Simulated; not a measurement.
**Run report: ZnO, single-point calculation**

The run: single-point calculation of ZnO (P2₁, 4 atoms in the cell). Method and program: DFT PBEsol, scalar-relativistic, plane waves, PAW, PAW set soft_1, no spin polarisation.

The structure derives from an entry of the Crystallography Open Database. Figures and captions count atoms from 1; the log counts them from 0 in places.

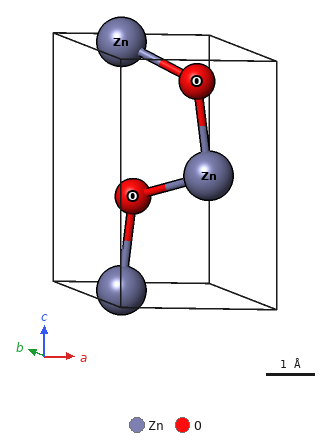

Fig. 1: The structure as given in the input (ball-and-stick view of the cell of the calculation, seen at an oblique angle).

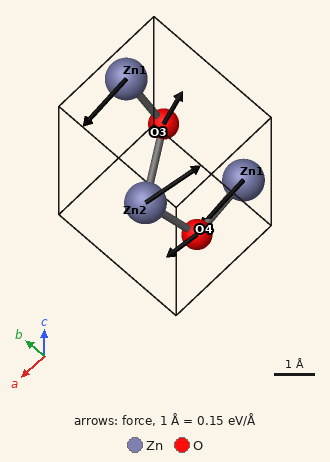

Fig. 2: Forces on the atoms as black arrows (ball-and-stick view of the cell of the calculation, set on other vectors, seen at an oblique angle; atoms are numbered from 1 in the order of the input). The largest act on Zn1, Zn2 (0.25 eV/Å); O3, O4 (0.15 eV/Å). The geometry is not a stationary point of this energy.

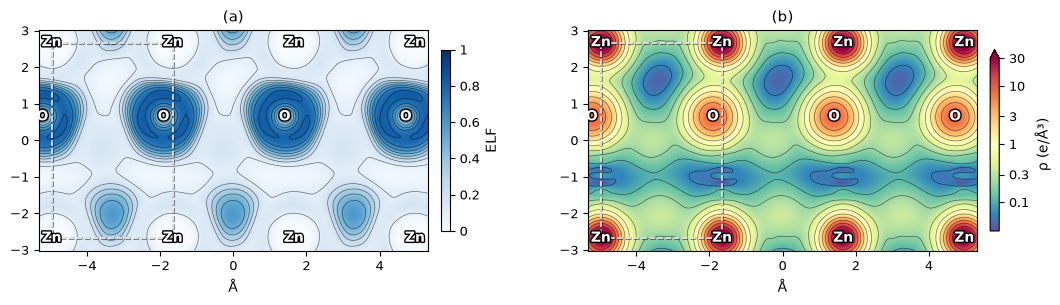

Fig. 3: (a) ELF; (b) valence charge density (pseudo) on the (001) plane of the conventional cell. Atoms in the plane: Zn and O. Zn–O (2.04 Å): the density is about 0.51 e/Å³ at the midpoint; the ELF is about 0.20 at the midpoint. Away from the nuclei the density in this plane falls to 0.03 e/Å³ at its lowest. Core electrons are frozen (PAW), so the fields are smoothed inside the atomic spheres.

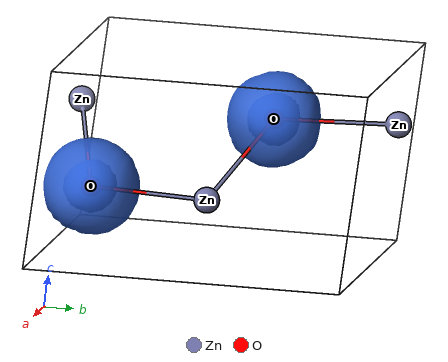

Fig. 4: Isosurface of the electron localisation function at 0.75 (blue), seen slightly off an axis. Core shells and regions of very low density are left out. Sticks mark near contacts. The outline is the cell set on symmetry axes. Profiles from the grid: Zn–O (2.00 Å): the ELF is about 0.25 at the midpoint. Zn–O (2.04 Å): the ELF is about 0.20 at the midpoint.

These pictures come from the run below.

Input file
```yaml
crystal:
  lattice:
    - [3.3117051254, 0.0, 0.0]
    - [-1.6558525627, 2.8680207685, 0.0]
    - [0.0, 0.0, 5.3457523369]
  atoms:
    - { symbol: Zn, position: [0.2927877549, 0.6666666667, 0.0015754465] }
    - { symbol: Zn, position: [0.7072122451, 0.3333333333, 0.5015754465] }
    - { symbol: O, position: [0.3670099458, 0.6666666667, 0.3805245535] }
    - { symbol: O, position: [0.6329900542, 0.3333333333, 0.8805245535] }
basis:
  ecutwfc: 520.0
kpoints:
  mp_grid: { grid: [9, 9, 6] }
hamiltonian:
  xc: pbesol
  pseudopotentials: { kind: paw, paw: { folder: soft_1 } }
scf:
  occupations: { method: gaussian, width: 0.05 }
output:
  forces: true
  stress: true
  eigenvalues: true
  write_density: true
  write_potential: true
  elf: true
  volumetric_format: npy
```

Launched with:
```bash
dft run input.yaml --threads 1 --pin off --max-ram 2048MiB --backend cpu --events-out ev --progress --plain --runs-dir out
```

Log
```
Warning: [file] the record states the generating functional pbe (its physics header spells it `PBE`), which answers neither for hamiltonian.xc's functional nor for the pbesol family's — results may be inconsistent (PPs are generated against a specific XC)
Warning: [file] the record states the generating functional pbe (its physics header spells it `PBE`), which answers neither for hamiltonian.xc's functional nor for the pbesol family's — results may be inconsistent (PPs are generated against a specific XC)
Engine: dft, x86_64-unknown-linux-gnu
Pseudopotentials: kind: paw
Pseudopotential: Zn, paw, valence charge 12, recommended cutoff 420 eV (normal), [file]
Pseudopotential: O, paw, valence charge 6, recommended cutoff 420 eV (normal), [file]
Functional definition: PBEsol
  exchange = pbesol_x
  correlation = pbesol_c
Crystal: 4 atoms, lattice volume = 50.774 Å³
Basis set: ecut = 520 eV, 1387 PW (Γ), exchange–correlation on 50×50×80 points (8 copies of the dense FFT grid, shifted against one another)
Bands: 22, of which v1, the nominal top of the filled ones, is band 18 counted from 1 (17 counted from 0)
Symmetry: 2 space group operations
Space group: P21 (ITA 4), of the structure as read, at distance tolerance 3.7e-5 Å
k-points: 164 of 486 (time reversal used)
Non-local potential: Zn, projectors of the file, l = 0: 2, l = 1: 2, l = 2: 3, l = 3: 1
Non-local potential: O, projectors of the file, l = 0: 2, l = 1: 2, l = 2: 1
PAW form: soft (Blöchl's): semilocal exchange-correlation on the pseudo side does not see the compensation charge
PAW frozen core: Zn, regenerated for the run's functional, and the local potential with it (the file was generated under x = pbe(κ = 0.804, μ = 0.2195149727645171), c = pbe(β = 0.06672455060314922))
PAW frozen core: O, regenerated for the run's functional, and the local potential with it (the file was generated under x = pbe(κ = 0.804, μ = 0.2195149727645171), c = pbe(β = 0.06672455060314922))
PAW one-centre angular grid: Zn, 590 points (default); XC on 64 Gauss nodes
PAW one-centre angular grid: O, 110 points (default); XC on 64 Gauss nodes
Initial density: superposition of atomic densities (chi_scale 0.1, normalization cell, long waves kept (reshape's long-wave potential 0.00 eV rms))
Initial wavefunctions: pseudopotential atomic-orbital guess
Functional: x = pbesol(κ = 0.804, μ = 0.12345679012345678), c = pbesol(β = 0.046)
SCF iter   1: F=—  HF=-7685.104392 eV  |F-HF|=—  |Δ(HF+E_count)|=         —  Δρ=1.10e-1  dr2=3.27e0  ethr=3.10e-3  ⟨swp⟩=6.1  Hψ=17839  notcnv=0
preconditioner: auto → Resta (q_TF=auto, 2.576 Å⁻¹)  ε∞=6.5  [insulator: Δε(μ)=0.760 eV  Ē_g=13.330 eV  σ=0.050 eV  W_gap=1.00  n_scr=22 (ndim 8)  ℏωp=31.3 eV  f_vac=0.001  D(μ)=0.00/eV (n_scr^D=0)  ε∞_Penn≈6.5]
SCF iter   2: F=—  HF=-7684.223461 eV  |F-HF|=—  |Δ(HF+E_count)|=   8.81e-1  Δρ=2.39e-2  dr2=1.94e-1  ethr=3.10e-3  ⟨swp⟩=2.6  Hψ=8347  notcnv=0
SCF iter   3: F=—  HF=-7684.112076 eV  |F-HF|=—  |Δ(HF+E_count)|=   1.11e-1  Δρ=1.66e-2  dr2=1.18e-1  ethr=5.40e-4  ⟨swp⟩=2.0  Hψ=8200  notcnv=0
SCF iter   4: F=—  HF=-7684.106930 eV  |F-HF|=—  |Δ(HF+E_count)|=   5.15e-3  Δρ=7.54e-3  dr2=1.84e-2  ethr=3.28e-4  ⟨swp⟩=2.0  Hψ=6888  notcnv=0
SCF iter   5: F=—  HF=-7684.118641 eV  |F-HF|=—  |Δ(HF+E_count)|=   1.17e-2  Δρ=2.14e-3  dr2=3.07e-3  ethr=5.11e-5  ⟨swp⟩=2.0  Hψ=8200  notcnv=0
SCF iter   6: F=—  HF=-7684.118972 eV  |F-HF|=—  |Δ(HF+E_count)|=   3.31e-4  Δρ=8.41e-4  dr2=2.71e-4  ethr=8.54e-6  ⟨swp⟩=2.9  Hψ=6507  notcnv=0
SCF iter   7: F=—  HF=-7684.119084 eV  |F-HF|=—  |Δ(HF+E_count)|=   1.13e-4  Δρ=1.38e-4  dr2=6.01e-6  ethr=7.53e-7  ⟨swp⟩=2.0  Hψ=5860  notcnv=0
SCF iter   8: F=—  HF=-7684.119106 eV  |F-HF|=—  |Δ(HF+E_count)|=   2.14e-5  Δρ=2.47e-5  dr2=4.07e-7  ethr=1.67e-8  ⟨swp⟩=2.0  Hψ=6215  notcnv=0
SCF iter   9: F=-7684.119106 eV  HF=-7684.119106 eV  |F-HF|=5.00e-9  |Δ(HF+E_count)|=   4.16e-7  Δρ=3.58e-6  dr2=7.77e-9  ethr=2.78e-10  ⟨swp⟩=10.2  Hψ=28903  notcnv=0
SCF 1 converged in 9 iterations: F = -7684.119106 eV  dr2 = 7.77e-9
  greatest PAW one-centre occupation: 0.987 electrons in one spin orbital (limit 2), on the Zn atom at site 1 (counted from 0), in its partial waves of l = 2
SCF converged after 9 iterations
Free energy (F): -7684.119106 eV
Harris-Foulkes:  -7684.119106 eV  (|F-HF|=5.00e-9)
Internal energy: -7684.119106 eV  (E = F + TS)
E sigma→0 (E₀):  -7684.119106 eV
Fermi energy:    6.375808 eV
--- Per-component energies (eV) ---
  E_band       = 31.192177
  E_kinetic    = 623.823452
  E_local      = -4530.553967  (includes V_loc(G=0)·N_el)
  E_nonlocal   = 1759.279586
  E_hartree    = 1696.421558
  E_xc         = -293.472352
  E_vxc        = -279.716177  (∫ρ·V_xc dr)
  E_paw        = -4039.104296  (= ΣΔE_a)
  E_vpaw       = -934.485878  (= ΣTr[D̂ρ^β])
  E_aug_tail   = 0.000600  (compensation charges beyond the density's cutoff)
  E_ewald      = -2902.178976
  E_core_change = 1.665288  (= ΣΔE_core)
  E_smearing   = -0.000000  (= −TS)
  E_closure    = 0.000000  (closes the sum)
  Σ components = -7684.119106   (vs F -7684.119106, Δ=0.00e0)
--- Forces (eV/Å), atoms counted from 1 ---
  atom   1  Zn     0.24921258     0.01688808     0.04042889
  atom   2  Zn    -0.24921258    -0.01688808     0.04042889
  atom   3  O     -0.14226094     0.01715847    -0.04043711
  atom   4  O      0.14226094    -0.01715847    -0.04043711
  max |Σ_I F_I| component: 1.64e-5 eV/Å
--- Stress (GPa, compression-positive) ---
       -9.678940      -0.121987       0.000000
       -0.121987      -9.276312       0.000000
        0.000000       0.000000      -9.586102
  P = ⅓ Tr σ = -9.5138 GPa (-95.138 kbar)
--- Band table (eV; the first three rows and the last of 164) ---
  k-point 0: bands = ["-11.4310", "-10.7668", "0.5626", "0.6241", "0.7029", "0.7935", "0.8714", "0.8912", "1.5934", "1.6865", "1.7603", "1.8351", "2.0999", "5.3121", "5.4403", "6.0205", "6.0514", "6.0827", "6.6689", "10.9897", "13.8432", "18.1192"]
  k-point 1: bands = ["-11.3888", "-10.8137", "0.5770", "0.6006", "0.6841", "0.7617", "0.7773", "0.8605", "1.6065", "1.6917", "1.7620", "1.8198", "2.4142", "5.3121", "5.4334", "5.5208", "6.0077", "6.0357", "7.3421", "10.7552", "14.0663", "18.1942"]
  k-point 2: bands = ["-11.2720", "-10.9401", "0.5446", "0.5560", "0.6304", "0.7157", "0.7439", "0.7866", "1.6516", "1.7182", "1.7597", "1.7776", "3.0726", "4.6124", "5.5249", "5.5936", "5.8882", "5.9073", "8.3084", "10.1351", "14.7097", "17.1412"]
  k-point 163: bands = ["-10.7245", "-10.7245", "0.3718", "0.3718", "1.0250", "1.0250", "1.1247", "1.1247", "1.7702", "1.7702", "1.8410", "1.8410", "2.7898", "2.7898", "4.4062", "4.4062", "4.8744", "4.8744", "11.7389", "11.7389", "14.1848", "14.1848"]
```

Results in brief

| quantity | value |
| --- | --- |
| outcome | converged |
| space group (tolerance 0.01 Å) | P2₁ (4) |
| electrons treated | 36 |
| free energy | −7684.1191 eV |
| Fermi energy | 6.376 eV |
| gap on the k-point mesh | 0.59 eV |
| pressure | −9.51 GPa |
| largest force (length of the vector) | 0.253 eV/Å |
| hardware | 1 thread of Intel Xeon (Granite Rapids), 32 GiB of memory available, shared host |
| wall time | 16 s |
| peak memory | 0.55 GiB |

Notes

Warnings of the run: the PAW datasets were made with another functional. The cell is under a tension of 9.5 GPa at this level, so it is not at its equilibrium volume.
